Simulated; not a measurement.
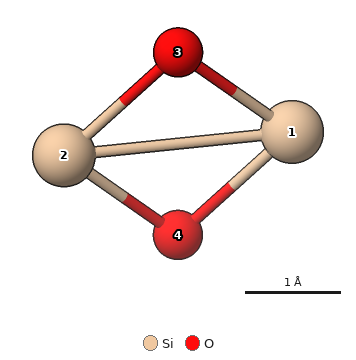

The input geometry (ball-and-stick view, seen at a tilt; atoms are numbered from 1 in the order of the input).

## Si$_{2}$O$_{2}$: molecular dynamics

- system: Si$_{2}$O$_{2}$
- method: RKS r2SCAN-rvv10/def2-SVP

The geometry comes from this level: PBE0-D4/def2-TZVP. Figures and captions count atoms from 1; the log counts them from 0 in places.

Output:
```
Functional definition: r2SCAN+rVV10
  name "r2SCAN+rVV10"
  cite "Furness, Kaplan, Ning, Perdew & Sun, J. Phys. Chem. Lett. 11, 8208 (2020) doi:10.1021/acs.jpclett.0c02405"
  cite "Furness, Kaplan, Ning, Perdew & Sun, J. Phys. Chem. Lett. 11, 9248 (2020) doi:10.1021/acs.jpclett.0c03077"
  cite "Vydrov & Van Voorhis, J. Chem. Phys. 133, 244103 (2010) doi:10.1063/1.3521275"
  cite "Sabatini, Gorni & de Gironcoli, Phys. Rev. B 87, 041108(R) (2013) doi:10.1103/PhysRevB.87.041108"
  cite "Ning et al., Phys. Rev. B 106, 075422 (2022) doi:10.1103/PhysRevB.106.075422"
  parent "r2scan"
  parameter k0 = 0.174
  parameter k1 = 0.065
  parameter a1 = 4.9479
  exchange = r2scan_x(k0 = k0, k1 = k1, a1 = a1)
  correlation = r2scan_c + rvv10(11.95, 0.0093)
these checks for a lower state are left out or cut short: starts
678 factors; their error is unknown
mean field evaluation 1: about -19828.2062 eV, gradient 7.2e1 eV
mean field evaluation 2: about -19748.2467 eV, gradient 1.8e2 eV
mean field evaluation 4: about -19837.4460 eV, gradient 2.2e0 eV
mean field evaluation 8: about -19837.3976 eV, gradient 6.9e-2 eV
mean field -19837.39756809 eV, -729.0109143562 hartree, gradient 7.9e-5 eV, S^2 0.000000; 0 other end points of the search recorded, 0 dependent functions left out
the calculation of the forces begins
reference -19837.39757636 eV, -729.0109146602 hartree; 22, 22 occupied and 42, 42 virtual orbitals, 678 factors
md step     0: t =     0.00 fs  T =   300.0 K  F+E_penalty+E_count = -19837.39756809 eV  E_kin = 0.077556 eV  conserved = -19837.32001209 eV  (24 SCF iters)
these checks for a lower state are left out or cut short: starts, cluster_reference, orbital_swaps, neighbouring_geometries, increment
678 factors; their error is unknown
mean field evaluation 16: about -19837.4537 eV, gradient 3.6e-4 eV
mean field -19837.39411613 eV, -729.0107874991 hartree, gradient 8.4e-5 eV, S^2 0.000000; 0 other end points of the search recorded, 0 dependent functions left out
[... from here on the field's lines of each further geometry are left out, up to the last ...]
md step     1: t =     0.50 fs  T =   286.7 K  F+E_penalty+E_count = -19837.39411613 eV  E_kin = 0.074108 eV  conserved = -19837.32000791 eV  (28 SCF iters)
md step     2: t =     1.00 fs  T =   273.7 K  F+E_penalty+E_count = -19837.39075770 eV  E_kin = 0.070754 eV  conserved = -19837.32000382 eV  (28 SCF iters)
md step     3: t =     1.50 fs  T =   261.3 K  F+E_penalty+E_count = -19837.38755871 eV  E_kin = 0.067559 eV  conserved = -19837.32000004 eV  (27 SCF iters)
md step     4: t =     2.00 fs  T =   249.8 K  F+E_penalty+E_count = -19837.38458035 eV  E_kin = 0.064585 eV  conserved = -19837.31999661 eV  (28 SCF iters)
md step     5: t =     2.50 fs  T =   239.4 K  F+E_penalty+E_count = -19837.38187755 eV  E_kin = 0.061887 eV  conserved = -19837.31999365 eV  (28 SCF iters)
md step     6: t =     3.00 fs  T =   230.2 K  F+E_penalty+E_count = -19837.37949742 eV  E_kin = 0.059511 eV  conserved = -19837.31999125 eV  (28 SCF iters)
md step     7: t =     3.50 fs  T =   222.4 K  F+E_penalty+E_count = -19837.37747773 eV  E_kin = 0.057496 eV  conserved = -19837.31998949 eV  (28 SCF iters)
md step     8: t =     4.00 fs  T =   216.1 K  F+E_penalty+E_count = -19837.37584579 eV  E_kin = 0.055868 eV  conserved = -19837.31998842 eV  (28 SCF iters)
md step     9: t =     4.50 fs  T =   211.4 K  F+E_penalty+E_count = -19837.37461750 eV  E_kin = 0.054644 eV  conserved = -19837.31998808 eV  (28 SCF iters)
md step    10: t =     5.00 fs  T =   208.2 K  F+E_penalty+E_count = -19837.37379691 eV  E_kin = 0.053827 eV  conserved = -19837.31998849 eV  (28 SCF iters)
md step    11: t =     5.50 fs  T =   206.6 K  F+E_penalty+E_count = -19837.37337618 eV  E_kin = 0.053411 eV  conserved = -19837.31998971 eV  (28 SCF iters)
md step    12: t =     6.00 fs  T =   206.5 K  F+E_penalty+E_count = -19837.37333548 eV  E_kin = 0.053375 eV  conserved = -19837.31999153 eV  (27 SCF iters)
md step    13: t =     6.50 fs  T =   207.7 K  F+E_penalty+E_count = -19837.37364389 eV  E_kin = 0.053688 eV  conserved = -19837.31999348 eV  (28 SCF iters)
md step    14: t =     7.00 fs  T =   210.1 K  F+E_penalty+E_count = -19837.37426186 eV  E_kin = 0.054311 eV  conserved = -19837.31999642 eV  (28 SCF iters)
the calculation of the forces begins
reference -19837.37514814 eV, -729.0100904384 hartree; 22, 22 occupied and 42, 42 virtual orbitals, 678 factors
these checks for a lower state are left out or cut short: starts
678 factors; their error is unknown
mean field -19837.37513989 eV, -729.0100901352 hartree, gradient 8.1e-5 eV, S^2 0.000000; 0 other end points of the search recorded, 0 dependent functions left out
the calculation of the forces begins
reference -19837.37514814 eV, -729.0100904384 hartree; 22, 22 occupied and 42, 42 virtual orbitals, 678 factors
md step    15: t =     7.50 fs  T =   213.5 K  F+E_penalty+E_count = -19837.37513989 eV  E_kin = 0.055195 eV  conserved = -19837.31999966 eV  (13 SCF iters)
```

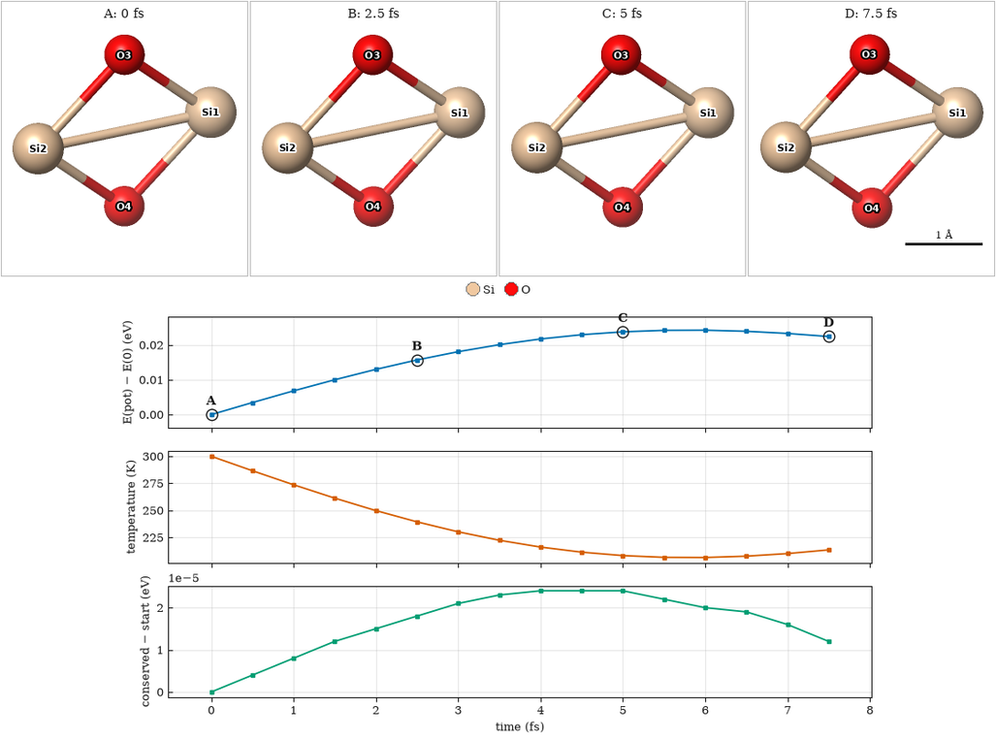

Frames of the molecular dynamics (ball-and-stick, seen at a tilt) above the curves, on which the letters mark them. The trajectory kept here has 16 frames over 7.5 fs. The temperature starts at 300 K, ranges from 206 to 300 K and averages 210 K over the second half. The potential energy ends 0.022 eV above its first value. The conserved quantity stays within 2.4e-05 eV. After an unweighted best fit of the last frame on the first, the root-mean-square displacement is 0.03 Å.

```
Total energy: -19837.37514814 eV, -729.0100904384 hartree
Atom 0 at     1.171057     0.175921     0.299210 Å, force     0.804905    -0.234060     0.262168 eV/Å
Atom 1 at    -1.159919    -0.167938    -0.277468 Å, force    -1.983465     0.124710    -0.606727 eV/Å
Atom 2 at     0.048373    -1.151320     0.305740 Å, force     0.993314    -0.275984     0.376423 eV/Å
Atom 3 at    -0.067864     1.137262    -0.344094 Å, force     0.185245     0.385334    -0.031863 eV/Å
Dipole moment:     0.071926     0.012013     0.016762 e Å
Checks for a lower state left out: starts
```

Trajectory as extended XYZ (Å, eV, eV/Å), 16 frames, from step=0 to step=15:
```
4
Properties=species:S:1:pos:R:3:forces:R:3 step=0 time_fs=0.0 energy=-19837.39757 temperature=300.0
Si    1.1733    0.1629    0.2929    1.2955   0.1813   0.3233
Si   -1.1732   -0.1630   -0.2931   -1.2959  -0.1809  -0.3233
O     0.0751   -1.1236    0.3244    0.0587  -0.8927   0.2572
O    -0.0752    1.1237   -0.3241   -0.0583   0.8922  -0.2572
4
Properties=species:S:1:pos:R:3:forces:R:3 step=1 time_fs=0.5 energy=-19837.39412 temperature=286.7
Si    1.1724    0.1638    0.2931    1.3018   0.1502   0.3325
Si   -1.1713   -0.1633   -0.2918   -1.4088  -0.1680  -0.3600
O     0.0729   -1.1247    0.3228    0.1438  -0.8906   0.2820
O    -0.0748    1.1237   -0.3253   -0.0368   0.9084  -0.2544
4
Properties=species:S:1:pos:R:3:forces:R:3 step=2 time_fs=1.0 energy=-19837.39076 temperature=273.7
Si    1.1716    0.1647    0.2934    1.3014   0.1187   0.3397
Si   -1.1695   -0.1636   -0.2905   -1.5149  -0.1531  -0.3952
O     0.0706   -1.1258    0.3212    0.2287  -0.8828   0.3052
O    -0.0744    1.1239   -0.3264   -0.0152   0.9173  -0.2497
4
Properties=species:S:1:pos:R:3:forces:R:3 step=3 time_fs=1.5 energy=-19837.38756 temperature=261.3
Si    1.1710    0.1655    0.2936    1.2944   0.0870   0.3449
Si   -1.1678   -0.1639   -0.2892   -1.6132  -0.1362  -0.4284
O     0.0684   -1.1271    0.3197    0.3125  -0.8694   0.3265
O    -0.0739    1.1242   -0.3276    0.0063   0.9185  -0.2430
4
Properties=species:S:1:pos:R:3:forces:R:3 step=4 time_fs=2.0 energy=-19837.38458 temperature=249.8
Si    1.1704    0.1664    0.2939    1.2812   0.0556   0.3482
Si   -1.1662   -0.1642   -0.2880   -1.7031  -0.1175  -0.4595
O     0.0662   -1.1285    0.3182    0.3944  -0.8502   0.3457
O    -0.0735    1.1246   -0.3288    0.0276   0.9121  -0.2344
4
Properties=species:S:1:pos:R:3:forces:R:3 step=5 time_fs=2.5 energy=-19837.38188 temperature=239.4
Si    1.1700    0.1673    0.2943    1.2618   0.0245   0.3495
Si   -1.1648   -0.1645   -0.2868   -1.7838  -0.0972  -0.4881
O     0.0640   -1.1301    0.3168    0.4738  -0.8253   0.3625
O    -0.0731    1.1251   -0.3301    0.0482   0.8980  -0.2238
4
Properties=species:S:1:pos:R:3:forces:R:3 step=6 time_fs=3.0 energy=-19837.37950 temperature=230.2
Si    1.1697    0.1682    0.2946    1.2366  -0.0060   0.3487
Si   -1.1636   -0.1649   -0.2857   -1.8545  -0.0757  -0.5142
O     0.0620   -1.1317    0.3154    0.5498  -0.7945   0.3768
O    -0.0726    1.1258   -0.3314    0.0682   0.8762  -0.2114
4
Properties=species:S:1:pos:R:3:forces:R:3 step=7 time_fs=3.5 energy=-19837.37748 temperature=222.4
Si    1.1694    0.1691    0.2950    1.2058  -0.0357   0.3460
Si   -1.1625   -0.1652   -0.2845   -1.9147  -0.0532  -0.5374
O     0.0600   -1.1335    0.3141    0.6218  -0.7581   0.3885
O    -0.0722    1.1267   -0.3327    0.0871   0.8470  -0.1972
4
Properties=species:S:1:pos:R:3:forces:R:3 step=8 time_fs=4.0 energy=-19837.37585 temperature=216.1
Si    1.1693    0.1700    0.2955    1.1699  -0.0645   0.3414
Si   -1.1616   -0.1655   -0.2835   -1.9639  -0.0301  -0.5575
O     0.0581   -1.1354    0.3128    0.6891  -0.7159   0.3974
O    -0.0717    1.1276   -0.3340    0.1049   0.8105  -0.1812
4
Properties=species:S:1:pos:R:3:forces:R:3 step=9 time_fs=4.5 energy=-19837.37462 temperature=211.4
Si    1.1693    0.1709    0.2959    1.1291  -0.0923   0.3349
Si   -1.1608   -0.1659   -0.2825   -2.0018  -0.0066  -0.5746
O     0.0564   -1.1374    0.3116    0.7513  -0.6682   0.4033
O    -0.0712    1.1287   -0.3354    0.1214   0.7671  -0.1637
4
Properties=species:S:1:pos:R:3:forces:R:3 step=10 time_fs=5.0 energy=-19837.37380 temperature=208.2
Si    1.1694    0.1717    0.2964    1.0838  -0.1190   0.3266
Si   -1.1602   -0.1662   -0.2815   -2.0280   0.0169  -0.5883
O     0.0547   -1.1396    0.3105    0.8078  -0.6150   0.4063
O    -0.0707    1.1299   -0.3368    0.1364   0.7170  -0.1446
4
Properties=species:S:1:pos:R:3:forces:R:3 step=11 time_fs=5.5 energy=-19837.37338 temperature=206.6
Si    1.1695    0.1726    0.2969    1.0345  -0.1445   0.3167
Si   -1.1598   -0.1666   -0.2806   -2.0425   0.0402  -0.5988
O     0.0532   -1.1418    0.3094    0.8582  -0.5566   0.4063
O    -0.0702    1.1312   -0.3382    0.1498   0.6609  -0.1242
4
Properties=species:S:1:pos:R:3:forces:R:3 step=12 time_fs=6.0 energy=-19837.37334 temperature=206.5
Si    1.1698    0.1735    0.2974    0.9815  -0.1688   0.3051
Si   -1.1596   -0.1669   -0.2797   -2.0451   0.0629  -0.6058
O     0.0518   -1.1440    0.3084    0.9021  -0.4932   0.4032
O    -0.0696    1.1326   -0.3397    0.1614   0.5991  -0.1025
4
Properties=species:S:1:pos:R:3:forces:R:3 step=13 time_fs=6.5 energy=-19837.37364 temperature=207.7
Si    1.1701    0.1743    0.2980    0.9253  -0.1918   0.2921
Si   -1.1595   -0.1673   -0.2789   -2.0360   0.0847  -0.6095
O     0.0505   -1.1464    0.3075    0.9394  -0.4250   0.3972
O    -0.0691    1.1341   -0.3411    0.1713   0.5321  -0.0798
4
Properties=species:S:1:pos:R:3:forces:R:3 step=14 time_fs=7.0 energy=-19837.37426 temperature=210.1
Si    1.1706    0.1751    0.2986    0.8663  -0.2136   0.2777
Si   -1.1596   -0.1676   -0.2782   -2.0153   0.1054  -0.6097
O     0.0494   -1.1488    0.3066    0.9698  -0.3525   0.3882
O    -0.0685    1.1356   -0.3426    0.1792   0.4607  -0.0562
4
Properties=species:S:1:pos:R:3:forces:R:3 step=15 time_fs=7.5 energy=-19837.37514 temperature=213.5
Si    1.1711    0.1759    0.2992    0.8049  -0.2341   0.2622
Si   -1.1599   -0.1679   -0.2775   -1.9835   0.1247  -0.6067
O     0.0484   -1.1513    0.3057    0.9933  -0.2760   0.3764
O    -0.0679    1.1373   -0.3441    0.1852   0.3853  -0.0319
```

The run was set up as follows.

Input file:
```yaml
crystal:
  periodic: [false, false, false]
  atoms:
    - {symbol: Si, position_ang: [1.173285, 0.162932, 0.292886]}
    - {symbol: Si, position_ang: [-1.173206, -0.163003, -0.293136]}
    - {symbol: O, position_ang: [0.075144, -1.123649, 0.324395]}
    - {symbol: O, position_ang: [-0.075222, 1.123730, -0.324145]}
basis:
  gaussian: {orbitals: def2-SVP}
hamiltonian: {xc: {name: r2SCAN}, dispersion: rvv10}
md: {timestep: 0.5 fs, n_steps: 15, ensemble: nvt_nose_hoover, temperature: 300, initial_velocities: maxwell_boltzmann, seed: 465}
scf: {omitted_lower_state_checks: [starts]}
```

Launched with:
```bash
dft run in.yaml --threads 4 --pin off --events-out ev --progress --plain --max-ram 3916MiB
```

Results in brief:

```json
{"quantity": "outcome", "value": "finished"}
{"quantity": "mean temperature over the second half", "value": "210 K"}
{"quantity": "trajectory", "value": "15 steps, 7.5 fs"}
{"quantity": "ensemble", "value": "nvt_nose_hoover"}
{"quantity": "temperature in the input", "value": "300 K"}
{"quantity": "time step", "value": "0.5 fs"}
{"quantity": "potential energy (last step)", "value": "−19837.3751 eV"}
{"quantity": "SCF solution under orbital rotations (last step)", "value": "stable"}
{"quantity": "largest force (length of the vector) (last step)", "value": "2.078 eV/Å"}
{"quantity": "dipole moment (last step)", "value": "0.36 D"}
{"quantity": "hardware", "value": "4 threads of Arm Neoverse V1, 23 GiB of memory available, shared host"}
{"quantity": "wall time", "value": "21 s (CPU time 77 s)"}
{"quantity": "peak memory", "value": "0.13 GiB"}
```

Notes:

So short a trajectory is not equilibrated.
